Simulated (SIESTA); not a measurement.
## A series of single points on C

System: C (4 atoms in the cell).
Method: Kohn-Sham DFT of a periodic cell, PBE, PseudoDojo 0.4 standard NC, numerical atomic orbitals, no spin polarisation (SIESTA 5.4.2).

The 7 runs differ only in the geometry, by an even scaling of the cell at fixed fractional positions. The structure derives from an entry of the Crystallography Open Database.

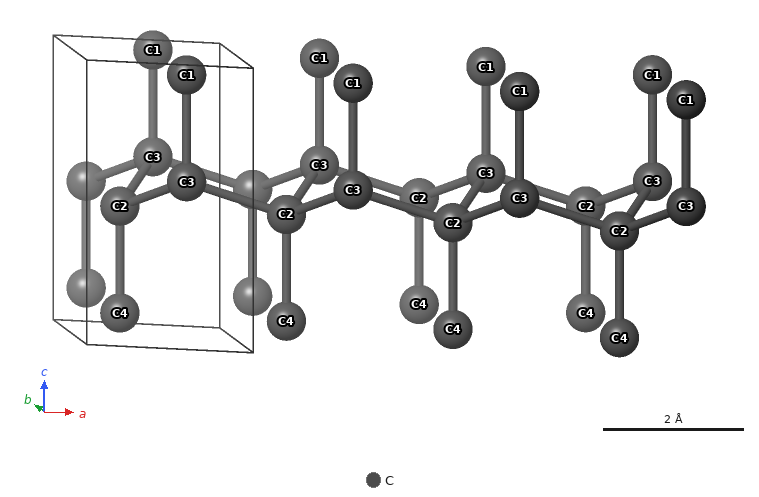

Figure 1. The structure of run 4 (ball-and-stick view of the cell of the calculation, repeated 4 × 2 × 1, seen slightly off an axis; atoms are numbered from 1 in the order of the input).

**Input of run 4**
```
SystemName                      Carbon
SystemLabel                     C
NumberOfSpecies                 1
NumberOfAtoms                   4
%block ChemicalSpeciesLabel
  1   6 C
%endblock ChemicalSpeciesLabel

LatticeConstant                 1.0 Ang
%block LatticeVectors
     2.5221000000     0.0000000000     0.0000000000
    -1.2610500000     2.1842026709     0.0000000000
     0.0000000000     0.0000000000     4.1186000000
%endblock LatticeVectors
AtomicCoordinatesFormat         Fractional
%block AtomicCoordinatesAndAtomicSpecies
     0.6666666667     0.3333333333     0.9375000000  1  C
     0.3333333333     0.6666666667     0.4375000000  1  C
     0.6666666667     0.3333333333     0.5625000000  1  C
     0.3333333333     0.6666666667     0.0625000000  1  C
%endblock AtomicCoordinatesAndAtomicSpecies

%block kgrid.MonkhorstPack
   12   0   0  0.0
    0  12   0  0.0
    0   0   7  0.0
%endblock kgrid.MonkhorstPack
XC.Functional                   GGA
XC.Authors                      PBE
PAO.BasisSize                   DZP
PAO.EnergyShift                 0.002 Ry
Mesh.Cutoff                     500 Ry
OccupationFunction              FD
ElectronicTemperature           0.05 eV
MaxSCFIterations                120
SCF.MustConverge                false
SCF.Mixer.Method                Pulay
SCF.Mixer.Weight                0.25
SCF.Mixer.History               8
SCF.DM.Tolerance                5.0e-05
SCF.H.Tolerance                 1.0e-03 eV
WriteForces                     true
Charge.Mulliken                 end
Charge.Hirshfeld                end
Charge.Voronoi                  end
SaveRho                         true
SaveElectrostaticPotential      true
```

Command:
```bash
siesta C.fdf > C.out 2>&1
```

Lattice vectors (Å) and fractional positions of run 4:
```
   2.522100    0.000000    0.000000
  -1.261050    2.184203    0.000000
   0.000000    0.000000    4.118600
C   0.666667  0.333333  0.937500
C   0.333333  0.666667  0.437500
C   0.666667  0.333333  0.562500
C   0.333333  0.666667  0.062500
```

Run 6 has the same physical settings and fractional positions; its lattice vectors (Å) are:
```
   2.555289    0.000000    0.000000
  -1.277645    2.212945    0.000000
   0.000000    0.000000    4.172798
```

**Results, with one run withheld**

```csv
run,volume per atom (Å³),"free energy per atom, from the lowest run given (meV)",pressure (GPa),gap on the mesh (eV)
1,5.332,60.19,42.59,3.33
2,5.445,34.16,31.15,3.40
3,5.559,15.86,20.69,3.47
4,5.672,4.69,11.06,3.54
5,5.786,0.00,2.37,3.59
6,5.899,?,?,?
7,6.012,7.86,−12.97,3.70
```

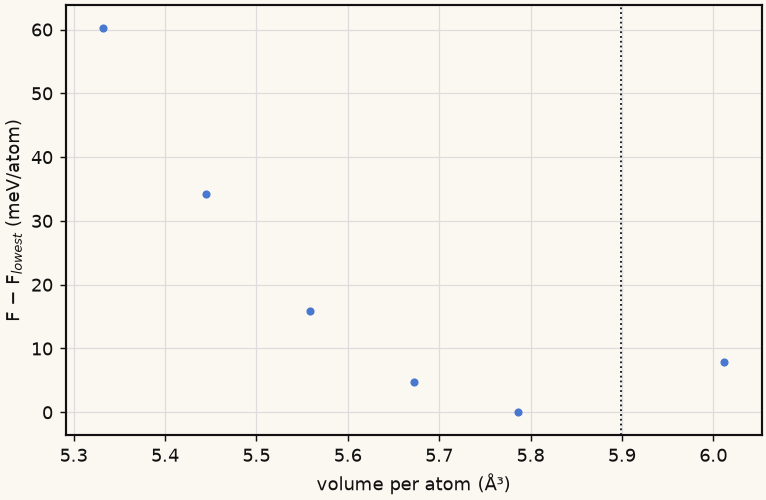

Figure 2. Free energy per atom of the runs given; the dotted line marks run 6.

What should run 6 give?

A cubic polynomial in V^(−2/3) (the Birch–Murnaghan form), fitted to the 6 runs given, misses them by at most 0.04 meV per atom. With x = V^(−2/3) − 0.31609 Å⁻², it reads F = 8.3168 + 2459.3 x + 1.7657e+05 x² − 92740 x³ (meV per atom). At run 6 it gives 1.25 meV per atom, and the run itself gives 1.22. The slope of the fit gives a pressure −dF/dV of −5.68 GPa there, and the run prints −5.64 GPa. The fit has its minimum at 5.817 Å³ per atom, where V d²F/dV² gives 418 GPa. Cell shape and fractional positions are held, so this is the stiffness under even scaling; the relaxed bulk modulus wasn't computed. The gap on the mesh goes, without turning, from 3.33 eV in run 1 to 3.70 eV in run 7; run 6 has 3.65 eV. These are gaps of this functional on this mesh, which can miss the band edges; they aren't the measured gap.

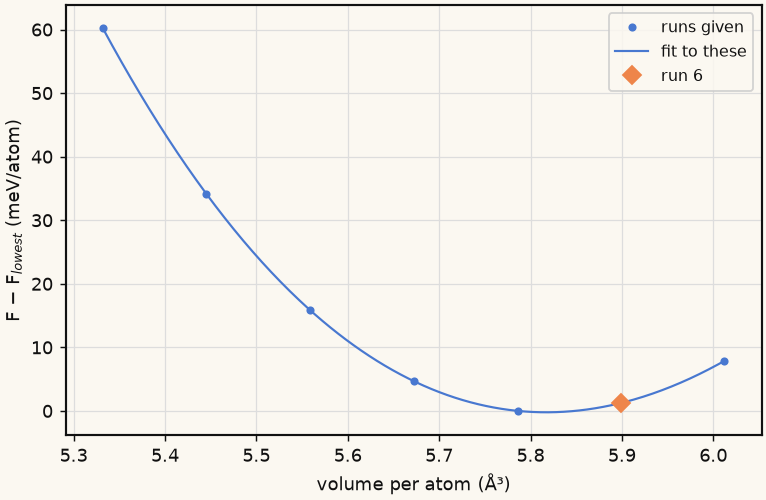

Figure 3. The fit and the withheld run.

**Some lines of the output (run 6)**
```
[...]
outcell: Cell volume (Ang**3)        :     23.5960
stepf: Fermi-Dirac step function
siesta: Etot    =      -654.195078
siesta: FreeEng =      -654.195078
        iscf     Eharris(eV)        E_KS(eV)     FreeEng(eV)     dDmax    Ef(eV) dHmax(eV)
siesta: E_KS(eV) =             -654.3530
siesta: E_KS - E_eggbox =      -654.3530
siesta: Etot    =      -654.352998
siesta: FreeEng =      -654.352998
siesta:         Fermi =      -5.577576
siesta: Cell volume =         23.595989 Ang**3
    Orbital volume contribution        =           2.709296 eV
```

Notes: With a small basis of atomic orbitals these values can differ much from converged plane-wave results.

Timing: 7 timed runs behind this (PBE single point; inputs of 4 atoms) took 84 s to 1.7 min of wall time each (median 91 s), on one thread of Arm Neoverse V1. The hosts were shared with other jobs.
